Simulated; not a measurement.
# Single-point calculation of Fe7Co (part 1 of 2)

The run: single-point calculation of Fe7Co (8 atoms in the cell). Method and program: DFT r2SCAN, scalar-relativistic, plane waves, PAW, spin-polarised.

The structure derives from a Materials Project entry. Figures and captions count atoms from 1; the log counts them from 0 in places.

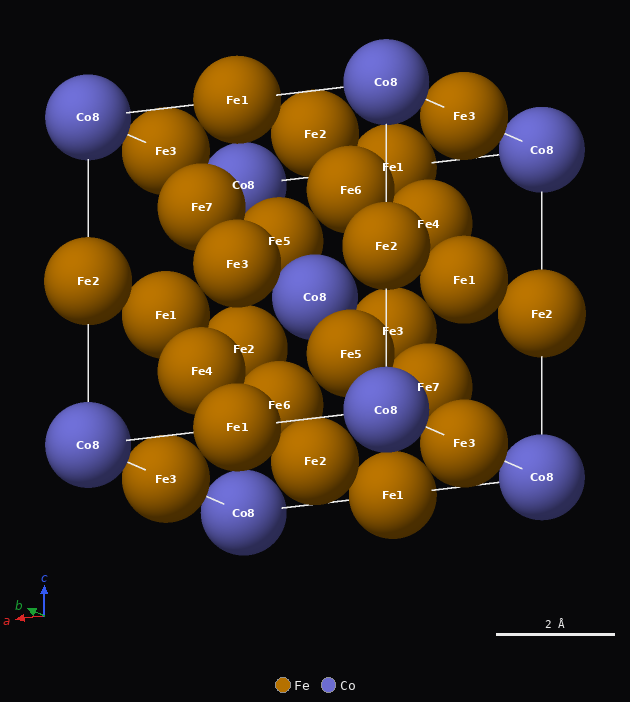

**Figure 1.** The structure as given in the input (spheres-only view of the cell 2 times as large as that of the calculation, set on its symmetry axes, seen at an oblique angle; atoms are numbered from 1 in the order of the input). An atom can appear more than once, as a periodic image.

## Summary

| quantity | value |
| --- | --- |
| outcome | converged |
| space group (tolerance 0.01 Å) | Im-3m (229) |
| electrons treated | 129 |
| free energy | −36533.3147 eV |
| Fermi energy | 17.975 eV |
| gap on the k-point mesh | none (metallic) |
| net moment of the cell | 20.22 μB |
| integrated absolute moment | 22.80 μB |
| pressure | 0.07 GPa |
| largest force (length of the vector) | under 0.001 eV/Å |
| hardware | 2 threads of AMD EPYC (Zen 3), 32 GiB of memory available, shared host |
| wall time | 1.9 min (CPU time 3.7 min) |
| peak memory | 1.3 GiB |

The electronic state found may not be the lowest one. The program warns: the state was not tested for a lower one.

## Input
```yaml
crystal:
  lattice:
    - [-2.8505674761, 2.8505674761, 2.8505674761]
    - [2.8505674761, -2.8505674761, 2.8505674761]
    - [2.8505674761, 2.8505674761, -2.8505674761]
  atoms:
    - { symbol: Fe, position: [0.0, 0.5, 0.5], spin: 3.01 }
    - { symbol: Fe, position: [0.5, 0.5, 0.0], spin: 3.01 }
    - { symbol: Fe, position: [0.5, 0.0, 0.5], spin: 3.01 }
    - { symbol: Fe, position: [0.0, 0.0, 0.5], spin: 3.1 }
    - { symbol: Fe, position: [0.0, 0.5, 0.0], spin: 3.1 }
    - { symbol: Fe, position: [0.5, 0.0, 0.0], spin: 3.1 }
    - { symbol: Fe, position: [0.5, 0.5, 0.5], spin: 3.1 }
    - { symbol: Co, position: [0.0, 0.0, 0.0], spin: 2.12 }
basis:
  ecutwfc: 500
kpoints:
  mp_grid: { grid: [10, 10, 10] }
hamiltonian:
  xc: r2scan
scf:
  occupations: { method: gaussian, width: 0.15 }
output:
  forces: true
  stress: true
  eigenvalues: true
  populations: true
magnetization:
  spin_polarized: true
```

Launched with:
```bash
dft run input.yaml --threads 2 --pin off --max-ram 5120MiB --backend cpu --events-out ev --progress --plain --runs-dir out
```

## The program's output
```
Engine: dft, x86_64-unknown-linux-gnu
Pseudopotentials: kind: paw
Pseudopotential: Fe, paw, valence charge 16, recommended cutoff 500 eV (meta_gga), Fe.paw
Pseudopotential: Co, paw, valence charge 17, recommended cutoff 500 eV (meta_gga), Co.paw
Functional definition: r2SCAN
  parameter k0 = 0.174
  parameter k1 = 0.065
  parameter a1 = 4.9479
  exchange = r2scan_x(k0 = k0, k1 = k1, a1 = a1)
  correlation = r2scan_c
Crystal: 8 atoms, lattice volume = 92.652 Å³
Basis set: ecut = 500 eV, 2347 PW (Γ), exchange–correlation on 160×160×160 points (64 copies of the dense FFT grid, shifted against one another)
Bands: 92, of which v1, the nominal top of the filled ones, is band 65 counted from 1 (64 counted from 0)
Symmetry: 48 space group operations
Space group: Im-3m (ITA 229), of the structure as read, at distance tolerance 4.5e-5 Å
Magnetic group: BNS 229.140 (UNI 1642), of the structure as read, at distance tolerance 4.5e-5 Å
k-points: 47 of 1000
Non-local potential: Fe, projectors of the file, l = 0: 3, l = 1: 2, l = 2: 3, l = 3: 1
Non-local potential: Co, projectors of the file, l = 0: 3, l = 1: 2, l = 2: 3, l = 3: 1
PAW form: soft (Blöchl's): semilocal exchange-correlation on the pseudo side does not see the compensation charge
PAW frozen core: Fe, regenerated for the run's functional (the file was generated under x = pbe(κ = 0.804, μ = 0.2195149727645171), c = pbe(β = 0.06672455060314922))
PAW frozen core: Co, regenerated for the run's functional (the file was generated under x = pbe(κ = 0.804, μ = 0.2195149727645171), c = pbe(β = 0.06672455060314922))
PAW one-centre angular grid: Fe, 590 points (default); XC on 160 Gauss nodes
PAW one-centre angular grid: Co, 590 points (default); XC on 160 Gauss nodes
Initial density: superposition of atomic densities (chi_scale 0.1, normalization cell)
Starting moments: Σ|m| = 23.55 μB on 8 of 8 sites
Initial wavefunctions: pseudopotential atomic-orbital guess
Functional: x = r2scan, c = r2scan; τ floored in thin density (d = 2e-4 eV/Å³)
SCF iter   1: F=—  HF=-36530.300567 eV  |F-HF|=—  |Δ(HF+E_count)|=         —  Δρ=8.21e-2 (↑2.98e-2 ↓8.21e-2)  dr2=7.04e0  dr2_τ=4.65e-2  dr2_m=8.37e-1  M=21.501 μB ∫|m|=22.240 μB  β_m=1.00  ethr=3.10e-3  ⟨swp⟩=5.1  Hψ=28046  notcnv=0  defer=124
Mixer restart at iter 1: flushing history
preconditioner: auto → Kerker (q_TF=auto, 2.883 Å⁻¹)  [metal: Δε(μ)=0.025 eV  Ē_g=9.261 eV  σ=0.150 eV  W_gap=0.09  n_scr=42 (ndim 8)  ℏωp=31.1 eV  f_vac=0.000  D(μ)=6.14/eV (n_scr^D=54)]
spin=Collinear: Kerker preconditioning applied to the charge; magnetization (m = ρ↑ − ρ↓) channel mixes plain (no charge-response kernel on spin).
SCF iter   2: F=—  HF=-36529.693384 eV  |F-HF|=—  |Δ(HF+E_count)|=   6.07e-1  Δρ=3.07e-2 (↑8.90e-3 ↓3.07e-2)  dr2=9.27e-1  dr2_τ=3.53e-2  dr2_m=1.50e-1  M=21.059 μB ∫|m|=22.807 μB  β_m=1.00  ethr=3.10e-3  ⟨swp⟩=2.5  Hψ=14774  notcnv=0  defer=1025  κ⁻¹=1.0e0(r=1)
SCF iter   3: F=—  HF=-36531.110555 eV  |F-HF|=—  |Δ(HF+E_count)|=    1.42e0  Δρ=8.84e-3 (↑7.59e-3 ↓8.84e-3)  dr2=7.22e-2  dr2_τ=3.38e-3  dr2_m=2.64e-3  M=20.729 μB ∫|m|=23.062 μB  β_m=1.00  ethr=7.18e-4  ⟨swp⟩=2.0  Hψ=12656  notcnv=0  defer=1033  κ⁻¹=4.1e-2(r=2)
SCF iter   4: F=—  HF=-36532.069611 eV  |F-HF|=—  |Δ(HF+E_count)|=         —  Δρ=8.00e-3 (↑5.87e-3 ↓8.00e-3)  dr2=4.92e-2  dr2_τ=1.78e-3  dr2_m=2.71e-3  M=20.583 μB ∫|m|=22.980 μB  β_m=1.00  ethr=5.60e-5  ⟨swp⟩=2.6  Hψ=16690  notcnv=0  defer=1057
Mixer restart at iter 4: flushing history
SCF iter   5: F=—  HF=-36532.591098 eV  |F-HF|=—  |Δ(HF+E_count)|=   5.21e-1  Δρ=6.93e-3 (↑5.13e-3 ↓6.93e-3)  dr2=4.48e-2  dr2_τ=1.40e-3  dr2_m=1.45e-3  M=20.484 μB ∫|m|=22.938 μB  β_m=1.00  ethr=3.81e-5  ⟨swp⟩=2.5  Hψ=16540  notcnv=0  defer=1063  κ⁻¹=1.0e0(r=1)
SCF iter   6: F=—  HF=-36532.904639 eV  |F-HF|=—  |Δ(HF+E_count)|=   3.14e-1  Δρ=5.99e-3 (↑4.51e-3 ↓5.99e-3)  dr2=4.14e-2  dr2_τ=1.05e-3  dr2_m=8.39e-4  M=20.411 μB ∫|m|=22.906 μB  β_m=1.00  ethr=3.47e-5  ⟨swp⟩=2.0  Hψ=12410  notcnv=0  defer=1063  κ⁻¹=2.3e-2(r=2)
SCF iter   7: F=—  HF=-36533.309093 eV  |F-HF|=—  |Δ(HF+E_count)|=   4.04e-1  Δρ=1.22e-3 (↑1.22e-3 ↓1.01e-3)  dr2=1.24e-3  dr2_τ=6.17e-5  dr2_m=1.33e-4  M=20.234 μB ∫|m|=22.805 μB  β_m=1.00  ethr=3.21e-5  ⟨swp⟩=2.2  Hψ=16298  notcnv=0  defer=1063  κ⁻¹=3.5e-4(r=3)
SCF iter   8: F=—  HF=-36533.306682 eV  |F-HF|=—  |Δ(HF+E_count)|=   2.41e-3  Δρ=8.61e-4 (↑8.61e-4 ↓8.15e-4)  dr2=7.57e-4  dr2_τ=2.41e-5  dr2_m=3.04e-5  M=20.240 μB ∫|m|=22.806 μB  β_m=1.00  ethr=9.60e-7  ⟨swp⟩=2.0  Hψ=15560  notcnv=0  defer=1063  κ⁻¹=3.4e-4(r=4)
SCF iter   9: F=—  HF=-36533.312262 eV  |F-HF|=—  |Δ(HF+E_count)|=   5.58e-3  Δρ=5.54e-4 (↑4.23e-4 ↓5.54e-4)  dr2=4.50e-4  dr2_τ=4.82e-6  dr2_m=8.58e-6  M=20.230 μB ∫|m|=22.800 μB  β_m=1.00  ethr=5.87e-7  ⟨swp⟩=2.0  Hψ=14730  notcnv=0  defer=1063  κ⁻¹=2.0e-4(r=5)
SCF iter  10: F=—  HF=-36533.313863 eV  |F-HF|=—  |Δ(HF+E_count)|=   1.60e-3  Δρ=2.93e-4 (↑2.79e-4 ↓2.93e-4)  dr2=2.11e-4  dr2_τ=2.27e-6  dr2_m=6.43e-6  M=20.224 μB ∫|m|=22.799 μB  β_m=1.00  ethr=3.49e-7  ⟨swp⟩=2.0  Hψ=13928  notcnv=0  defer=1063  κ⁻¹=1.4e-4(r=6)
SCF iter  11: F=—  HF=-36533.314696 eV  |F-HF|=—  |Δ(HF+E_count)|=   8.33e-4  Δρ=1.34e-4 (↑1.24e-4 ↓1.34e-4)  dr2=6.95e-5  dr2_τ=7.90e-7  dr2_m=1.28e-6  M=20.216 μB ∫|m|=22.793 μB  β_m=1.00  ethr=1.64e-7  ⟨swp⟩=2.0  Hψ=14363  notcnv=0  defer=1063  κ⁻¹=1.3e-4(r=7)
SCF iter  12: F=—  HF=-36533.314706 eV  |F-HF|=—  |Δ(HF+E_count)|=   9.67e-6  Δρ=1.09e-4 (↑8.12e-5 ↓1.09e-4)  dr2=1.31e-5  dr2_τ=3.26e-7  dr2_m=1.47e-6  M=20.216 μB ∫|m|=22.793 μB  β_m=1.00  ethr=5.39e-8  ⟨swp⟩=2.0  Hψ=14627  notcnv=0  defer=1063  κ⁻¹=4.1e-5(r=8)
SCF iter  13: F=—  HF=-36533.314714 eV  |F-HF|=—  |Δ(HF+E_count)|=   8.55e-6  Δρ=1.14e-4 (↑7.23e-5 ↓1.14e-4)  dr2=1.89e-5  dr2_τ=1.62e-7  dr2_m=1.58e-6  M=20.215 μB ∫|m|=22.792 μB  β_m=1.00  ethr=1.01e-8  ⟨swp⟩=2.0  Hψ=14718  notcnv=0  defer=1063  κ⁻¹=3.2e-5(r=8)
SCF iter  14: F=—  HF=-36533.314720 eV  |F-HF|=—  |Δ(HF+E_count)|=   5.89e-6  Δρ=8.29e-5 (↑3.91e-5 ↓8.29e-5)  dr2=9.39e-6  dr2_τ=5.43e-8  dr2_m=7.07e-7  M=20.216 μB ∫|m|=22.792 μB  β_m=1.00  ethr=1.01e-8  ⟨swp⟩=1.1  Hψ=8656  notcnv=0  defer=1063  κ⁻¹=3.7e-6(r=8)
SCF iter  15: F=—  HF=-36533.314722 eV  |F-HF|=—  |Δ(HF+E_count)|=   1.68e-6  Δρ=1.60e-5 (↑1.60e-5 ↓1.45e-5)  dr2=1.90e-7  dr2_τ=8.19e-9  dr2_m=4.07e-9  M=20.216 μB ∫|m|=22.793 μB  β_m=1.00  ethr=7.28e-9  ⟨swp⟩=2.0  Hψ=14373  notcnv=0  defer=1063  κ⁻¹=1.4e-4(r=8)
SCF iter  16: F=—  HF=-36533.314722 eV  |F-HF|=—  |Δ(HF+E_count)|=   9.70e-8  Δρ=1.38e-5 (↑1.09e-5 ↓1.38e-5)  dr2=1.70e-7  dr2_τ=5.50e-9  dr2_m=7.56e-9  M=20.216 μB ∫|m|=22.793 μB  β_m=1.00  ethr=1.48e-10  ⟨swp⟩=2.0  Hψ=14725  notcnv=0  defer=1063  κ⁻¹=3.9e-5(r=8)
SCF iter  17: F=—  HF=-36533.314723 eV  |F-HF|=—  |Δ(HF+E_count)|=   1.03e-6  Δρ=8.27e-6 (↑4.14e-6 ↓8.27e-6)  dr2=1.11e-7  dr2_τ=6.65e-10  dr2_m=6.34e-9  M=20.216 μB ∫|m|=22.793 μB  β_m=1.00  ethr=1.32e-10  ⟨swp⟩=2.4  Hψ=14975  notcnv=0  defer=1063  κ⁻¹=5.5e-5(r=8)
SCF iter  18: F=—  HF=-36533.314723 eV  |F-HF|=—  |Δ(HF+E_count)|=   1.28e-7  Δρ=2.33e-6 (↑1.93e-6 ↓2.33e-6)  dr2=5.39e-9  dr2_τ=1.40e-10  dr2_m=1.93e-10  M=20.216 μB ∫|m|=22.793 μB  β_m=1.00  ethr=8.59e-11  ⟨swp⟩=2.0  Hψ=11544  notcnv=0  defer=1063  κ⁻¹=1.2e-5(r=8)
SCF iter  19: F=-36533.314723 eV  HF=-36533.314723 eV  |F-HF|=9.91e-9  |Δ(HF+E_count)|=   1.17e-8  Δρ=1.64e-6 (↑1.02e-6 ↓1.64e-6)  dr2=3.12e-9  dr2_τ=6.17e-11  dr2_m=4.82e-10  M=20.216 μB ∫|m|=22.793 μB  ethr=4.18e-12  ⟨swp⟩=8.9  Hψ=43180  notcnv=0
SCF 1 converged in 19 iterations: F = -36533.314723 eV  dr2 = 3.12e-9
  greatest PAW one-centre occupation: 1.005 electrons in one spin orbital (limit 2), on the Fe atom at site 5 (counted from 0), in its partial waves of l = 1
```

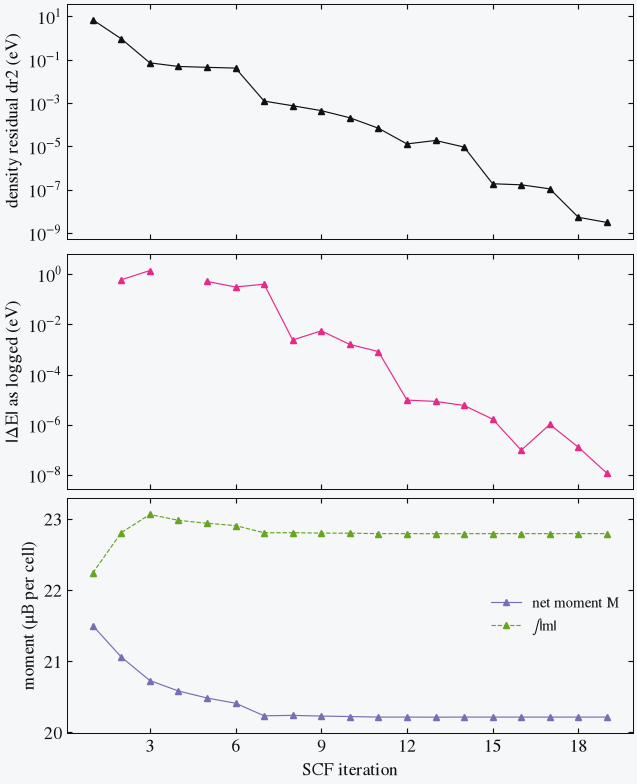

**Figure 2.** Convergence of the self-consistent field: density residual dr2, size of the energy change and magnetic moment against the SCF iteration. The residual falls almost steadily, with no more than small rises. The net moment goes from 21.5 to 20.2 μB per cell.

```
this state was not tested for a lower state beside it, because the mixer in use, unlike msr1, does not test its closes by its own steps (another_mixer; see scf.mixing.algorithm and scf.lower_state_search)
SCF converged after 19 iterations
Magnetization: 20.2160 μB (74.6080 up, 54.3920 down)
Absolute magnetization: 22.8000 μB (∫|ρ↑−ρ↓|, with the PAW one-centre terms)
Spin contamination: 0.9260 ħ² per cell (⟨S²⟩ above its minimum at these occupations)
Per-site moments (μB) at R_I (Å): [(2.735969108666647, 1.01832383792052), (2.7359691086666467, 1.01832383792052), (2.7359691086666453, 1.01832383792052), (2.8207016787853068, 1.01832383792052), (2.820701678785301, 1.01832383792052), (2.8207016787853054, 1.01832383792052), (2.8207016787853045, 1.01832383792052), (1.929317608553661, 1.01832383792052)]
Free energy (F): -36533.314723 eV
Harris-Foulkes:  -36533.314723 eV  (|F-HF|=9.91e-9)
Internal energy: -36533.257107 eV  (E = F + TS)
E sigma→0 (E₀):  -36533.285915 eV
Entropy (-TS):   -0.057616 eV (-7.202 meV/atom)
Fermi energy:    17.974819 eV
```
